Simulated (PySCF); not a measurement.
**SO2 (sulfur dioxide) at CCSDT/STO-3G**

Aim: the vertical ionisation energy of SO2 (sulfur dioxide) at CCSDT/STO-3G, from 2 runs. The job is set up through a Python script.

The results are computed with PySCF 2.14.0.

14 further runs of the same task are left out: 7 that didn't finish, 7 set aside as unsound or not needed.

**The experiment to reproduce.**

NIST CCCBDB quotes, for the gas: vertical ionisation energy 12.5 eV.

The runs below are set against these values where they give the same quantity.

## 1. The molecule

The species is SO2 (3 atoms), meant as a singlet with charge 0. As SMILES, `O=S=O`. The shape is that of a PBE0-D4/def2-TZVP optimisation.

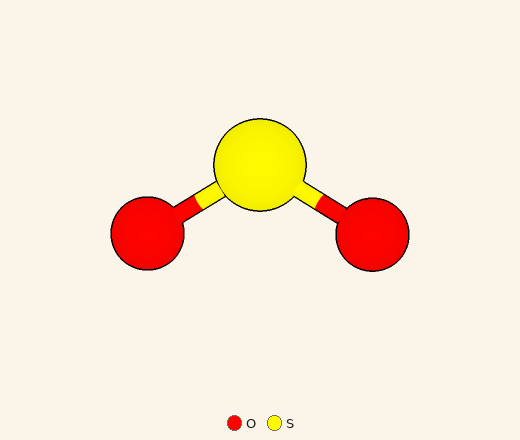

The structure, seen from a chosen angle (oxygen red, sulfur yellow).

## 2. A single-point energy at CCSDT/STO-3G

Contents of job.py:

```python
from pyscf import gto, cc

mol = gto.M(
    atom='O -0.974420 0.645900 -0.459510; S 0.269520 0.357380 0.186790; O 0.704900 -1.003280 0.272720',
    max_memory=1860,
    basis='sto-3g',
    verbose=3,
)

hf = mol.RHF()
hf.conv_tol = 1e-10
hf.kernel()
if not hf.converged:
    hf = hf.newton().run(hf.mo_coeff, hf.mo_occ)

mycc = cc.CCSDT(hf, frozen=7)
mycc.kernel()
e_final = mycc.e_tot
print('E = %.10f Eh' % e_final)
```

Command:

```sh
OMP_NUM_THREADS=1 python job.py
```

The program printed:

```text
converged SCF energy = -540.602692506144
_make_eris_incore_RCCSDT

WARN: A large `blksize` is being used, which may cause large memory consumption
      for storing contraction intermediates. If memory is sufficient, consider using
      `pyscf.cc.rccsdt_highm.RCCSDT` instead.

RCCSDT converged
E(RCCSDT) = -540.8119395644525   E_corr = -0.209247058308803
E_corr(same-spin) = -0.040185025233901
E_corr(oppo-spin) = -0.169062033074902
E = -540.8119395645 Eh
```

Wall time 1 s (1 thread of AMD EPYC 9R45 (Zen 5), shared host); peak memory 0.12 GiB.

## 3. The doublet cation

Contents of calc.py:

```python
from pyscf import gto, scf, cc

mol = gto.M(
    atom='''
O     -1.841387     1.220574    -0.868348
S      0.509319     0.675350     0.352982
O      1.332068    -1.895924     0.515366
''',
    verbose=3,
    spin=1,
    unit='bohr',
    charge=1,
    basis='sto-3g',
    max_memory=1860,
)

calc0 = scf.UHF(mol)
calc0.conv_tol = 1e-10
calc0.kernel()
if not calc0.converged:
    calc0 = calc0.newton().run(calc0.mo_coeff, calc0.mo_occ)

mycc = cc.CCSDT(calc0, frozen=7)
mycc.kernel()
energy = mycc.e_tot
print('Final energy', energy)
```

Command:

```sh
OMP_NUM_THREADS=1 python calc.py
```

The program printed:

```text
converged SCF energy = -540.329232867922  <S^2> = 0.80764691  2S+1 = 2.0568392
_make_eris_incore_UCCSDT

WARN: A large `blksize_v_aaa` is being used, which may cause large memory consumption
      for storing contraction intermediates. If memory is sufficient, consider using
      `pyscf.cc.uccsdt_highm.UCCSDT` instead.

WARN: A large `blksize_v_aab` is being used, which may cause large memory consumption
      for storing contraction intermediates. If memory is sufficient, consider using
      `pyscf.cc.uccsdt_highm.UCCSDT` instead.

UCCSDT converged
E(UCCSDT) = -540.5740763422667   E_corr = -0.2448434743452213
E_corr(same-spin) = -0.0626193876572125
E_corr(oppo-spin) = -0.182224086688009
Final energy -540.5740763422667
```

It took 1.3 s on 1 thread of AMD EPYC 9R45 (Zen 5), shared host; peak memory 0.1 GiB.

## 4. Results

At CCSDT/STO-3G, 7 core orbitals frozen:

| quantity | value |
| --- | --- |
| singlet SO2: total energy | -540.81194 Eh |
| singlet SO2: dipole moment (Hartree–Fock density) | 1.76 D |
| singlet SO2: HOMO energy (Hartree–Fock orbitals) | -7.68 eV |
| singlet SO2: LUMO energy (Hartree–Fock orbitals) | 4.68 eV |
| singlet SO2: HOMO–LUMO gap (Hartree–Fock orbitals) | 12.36 eV |
| singlet SO2: correlation energy (7 core orbitals frozen) | -209.2 mEh |
| singlet SO2: T1 diagnostic | 0.031 |
| doublet cation: total energy | -540.57408 Eh |
| doublet cation: HOMO energy (Hartree–Fock orbitals) (highest over α and β) | -18.32 eV |
| doublet cation: LUMO energy (Hartree–Fock orbitals) (lowest over α and β) | -6.60 eV |
| doublet cation: correlation energy (7 core orbitals frozen) | -244.8 mEh |
| doublet cation: ⟨S²⟩ of the reference determinant | 0.808 |
| doublet cation: T1 diagnostic | 0.037 |
| vertical ionisation energy (to the doublet cation) | 6.473 eV |

What this shows: Removing an electron at fixed nuclei costs 6.47 eV (149 kcal/mol). The measured vertical value is 12.50 eV (NIST CCCBDB): this level is 6.03 eV (48 %) too low. In a minimal basis such a difference can be off by several eV, whatever the method. The T1 diagnostic (singlet SO2) of 0.031 is above the customary mark for such species, so a single reference may not serve. Mulliken charges (singlet SO2) of the mean-field density run from -0.45 on O1 to +0.90 on S2. Mulliken charges (doublet cation) of the mean-field density run from -0.14 on O1 to +1.28 on S2.
